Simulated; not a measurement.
**C: 5 runs along one coordinate**

System: C (P6₃/mmc, 4 atoms in the cell).
Method: Kohn-Sham DFT of a periodic cell, PBE, PseudoDojo stringent, no spin polarisation.

The 5 runs differ only in the geometry, by an even scaling of the cell at fixed fractional positions. The structure derives from an entry of the Crystallography Open Database.

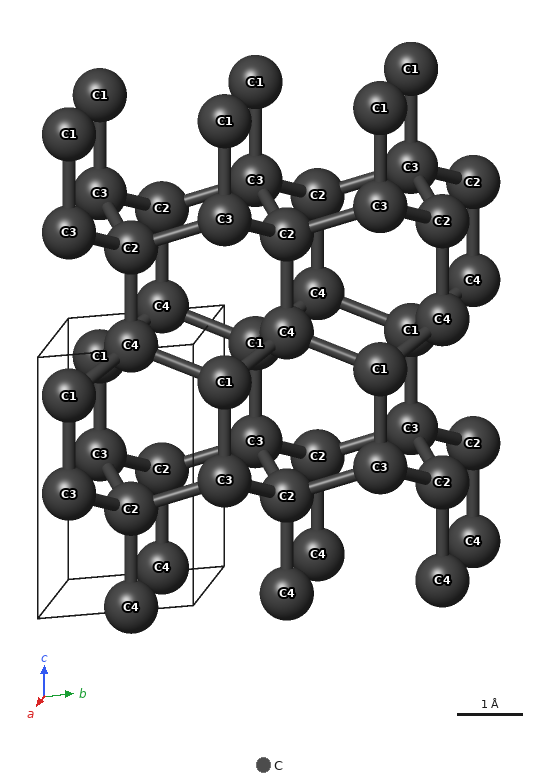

Figure 1. The structure of run 3 (ball-and-stick view of the cell of the calculation, repeated 2 × 3 × 2, seen slightly off an axis; atoms are numbered from 1 in the order of the input).

## Input of run 3
```yaml
crystal:
  lattice:
    - [2.5388031358, 0.0, 0.0]
    - [-1.2694015679, 2.1986680108, 0.0]
    - [0.0, 0.0, 4.1458762916]
  atoms:
    - { symbol: C, position: [0.6666666667, 0.3333333333, 0.9375] }
    - { symbol: C, position: [0.3333333333, 0.6666666667, 0.4375] }
    - { symbol: C, position: [0.6666666667, 0.3333333333, 0.5625] }
    - { symbol: C, position: [0.3333333333, 0.6666666667, 0.0625] }
hamiltonian:
  xc: pbe
  pseudopotentials: { kind: nc, accuracy: stringent }
kpoints:
  mp_grid: { grid: [12, 12, 7] }
scf:
  occupations: { method: fermi_dirac, width: 0.05 }
output:
  forces: true
  stress: true
  eigenvalues: true
```

Command:
```bash
dft run input.yaml --threads 2 --pin off --max-ram 5120MiB --backend cpu --events-out ev --progress --plain --runs-dir out
```

Lattice vectors (Å) and fractional positions of run 3:
```
   2.538803    0.000000    0.000000
  -1.269402    2.198668    0.000000
   0.000000    0.000000    4.145876
C   0.666667  0.333333  0.937500
C   0.333333  0.666667  0.437500
C   0.666667  0.333333  0.562500
C   0.333333  0.666667  0.062500
```

Run 2 differs from it as follows:
```diff
-    - [2.5388031358, 0.0, 0.0]
-    - [-1.2694015679, 2.1986680108, 0.0]
-    - [0.0, 0.0, 4.1458762916]
+    - [2.5221, 0.0, 0.0]
+    - [-1.26105, 2.1842026709, 0.0]
+    - [0.0, 0.0, 4.1186]
```

## Results, with one run withheld

| run | volume per atom (Å³) | free energy per atom, from the lowest run given (meV) | pressure (GPa) | gap on the mesh (eV) |
| --- | --- | --- | --- | --- |
| 1 | 5.445 | 17.92 | 23.16 | 3.30 |
| 2 | 5.672 | ? | ? | ? |
| 3 | 5.786 | 0.00 | −4.98 | 3.50 |
| 4 | 5.899 | 6.31 | −12.73 | 3.55 |
| 5 | 6.012 | 17.86 | −19.79 | 3.61 |

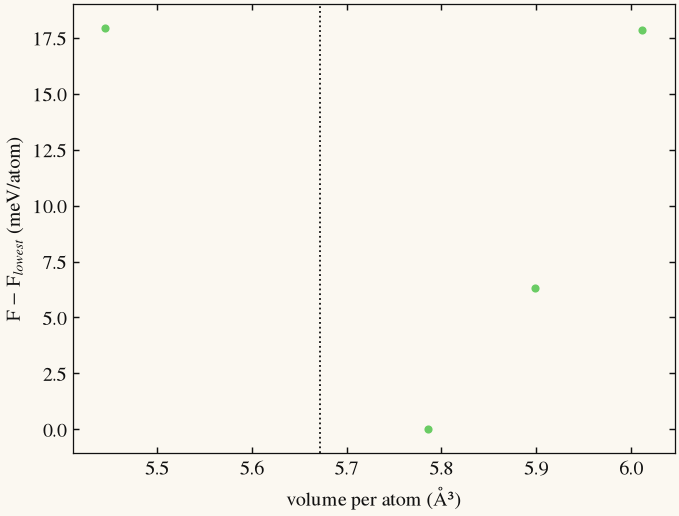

Figure 2. Free energy per atom of the runs given; the dotted line marks run 2.

Estimate the energy of run 2 from the others.

A quadratic polynomial in V^(−2/3) (the Birch–Murnaghan form), fitted to the 4 runs given, misses them by at most 0.02 meV per atom. With x = V^(−2/3) − 0.31053 Å⁻², it reads F = −0.22838 − 796.95 x + 1.7831e+05 x² (meV per atom). At run 2 it gives −0.63 meV per atom, and the run itself gives −0.56. The slope of the fit gives a pressure −dF/dV of 3.49 GPa there, and the run prints 3.54 GPa. The fit has its minimum at 5.717 Å³ per atom, where V d²F/dV² gives 435 GPa. Cell shape and fractional positions are held, so this is the stiffness under even scaling; the relaxed bulk modulus wasn't computed. The gap on the mesh goes, without turning, from 3.30 eV in run 1 to 3.61 eV in run 5; run 2 has 3.43 eV. These are gaps of this functional on this mesh, which can miss the band edges; they aren't the measured gap.

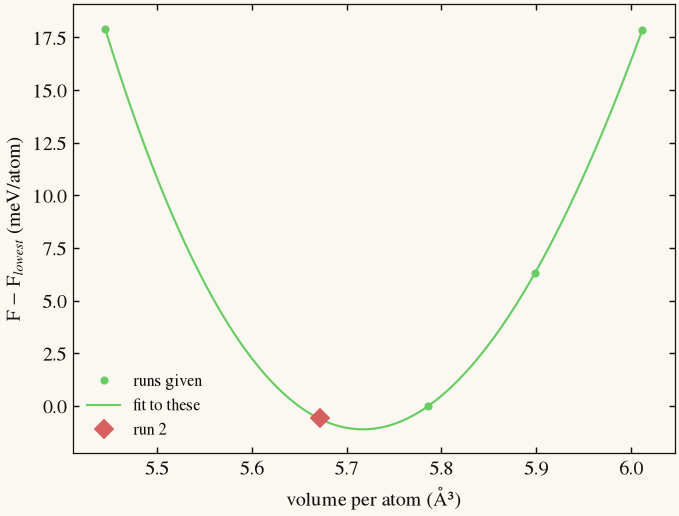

Figure 3. The fit and the withheld run.

## Output, shortened to warnings, some set-up lines, iterations and results (run 2)
```
Warning: The stringent table, which hamiltonian.pseudopotentials names, holds the potential of the library's standard table for C (one content_sha256, or a second file that the publisher made of the same generator input, which states another). The run takes no other species from the library, so that hamiltonian.pseudopotentials.accuracy: standard would change no potential of it. The deck needs no …
Basis set: ecut = 1115.666836 eV, 1919 PW (Γ), exchange–correlation on 60×60×90 points (8 copies of the dense FFT grid, shifted against one another)
Symmetry: 24 space group operations
k-points: 76 of 1008
Initial density: superposition of atomic densities (chi_scale 0.1, normalization cell)
[...]
SCF iter   1: F=—  HF=-656.202297 eV  |F-HF|=—  |Δ(HF+E_count)|=         —  Δρ=1.40e-1  dr2=3.19e0  ethr=3.10e-3  ⟨swp⟩=6.4  Hψ=6173  notcnv=0
SCF iter   2: F=—  HF=-655.125259 eV  |F-HF|=—  |Δ(HF+E_count)|=    1.08e0  Δρ=5.54e-2  dr2=4.46e-1  ethr=3.10e-3  ⟨swp⟩=2.9  Hψ=2564  notcnv=0
SCF iter   3: F=—  HF=-654.998649 eV  |F-HF|=—  |Δ(HF+E_count)|=   1.27e-1  Δρ=5.89e-3  dr2=2.50e-3  ethr=2.79e-3  ⟨swp⟩=3.1  Hψ=1831  notcnv=0
SCF iter   4: F=—  HF=-654.999348 eV  |F-HF|=—  |Δ(HF+E_count)|=   6.98e-4  Δρ=2.93e-4  dr2=8.54e-6  ethr=1.56e-5  ⟨swp⟩=2.4  Hψ=1491  notcnv=0
SCF iter   5: F=—  HF=-654.999347 eV  |F-HF|=—  |Δ(HF+E_count)|=   4.99e-7  Δρ=3.16e-5  dr2=5.91e-8  ethr=6.25e-10  ⟨swp⟩=6.5  Hψ=5880  notcnv=0
SCF iter   6: F=-654.999347 eV  HF=-654.999347 eV  |F-HF|=7.36e-10  |Δ(HF+E_count)|=   9.95e-8  Δρ=3.12e-6  dr2=1.59e-9  ethr=3.69e-10  ⟨swp⟩=3.2  Hψ=3554  notcnv=0
SCF 1 converged in 6 iterations: F = -654.999347 eV  dr2 = 1.59e-9
SCF converged after 6 iterations
Free energy (F): -654.999347 eV
Harris-Foulkes:  -654.999347 eV  (|F-HF|=7.36e-10)
Internal energy: -654.999347 eV  (E = F + TS)
E sigma→0 (E₀):  -654.999347 eV
Fermi energy:    15.368859 eV
--- Per-component energies (eV) ---
  E_band       = 70.061237
  E_kinetic    = 461.309401
  E_local      = -207.980888  (includes V_loc(G=0)·N_el)
  E_nonlocal   = -30.757052
  E_hartree    = 53.568145
  E_xc         = -236.248631
  E_vxc        = -259.646197  (∫ρ·V_xc dr)
  E_ewald      = -694.890322
  E_smearing   = -0.000000  (= −TS)
  E_closure    = 0.000000  (closes the sum)
  Σ components = -654.999347   (vs F -654.999347, Δ=0.00e0)
--- Forces (eV/Å), atoms counted from 1 ---
  atom   1  C      0.00000000     0.00000000    -0.04285059
  atom   2  C      0.00000000    -0.00000000    -0.04285059
  atom   3  C      0.00000000     0.00000000     0.04285059
  atom   4  C     -0.00000000    -0.00000000     0.04285059
  max |Σ_I F_I| component: 4.16e-17 eV/Å
--- Stress (GPa, compression-positive) ---
       -4.746243      -0.000000       0.000000
        0.000000      -4.746243       0.000000
        0.000000       0.000000      20.114366
  P = ⅓ Tr σ = 3.5406 GPa (35.406 kbar)
```

Timing: 5 timed runs behind this (PBE single point; inputs of 4 atoms) took 1.7 to 2.2 s of wall time each (median 1.9 s), on 2 threads of Intel Xeon at 2.6 GHz (Ice Lake). The hosts were shared, so the times are rough. The program was a development build.
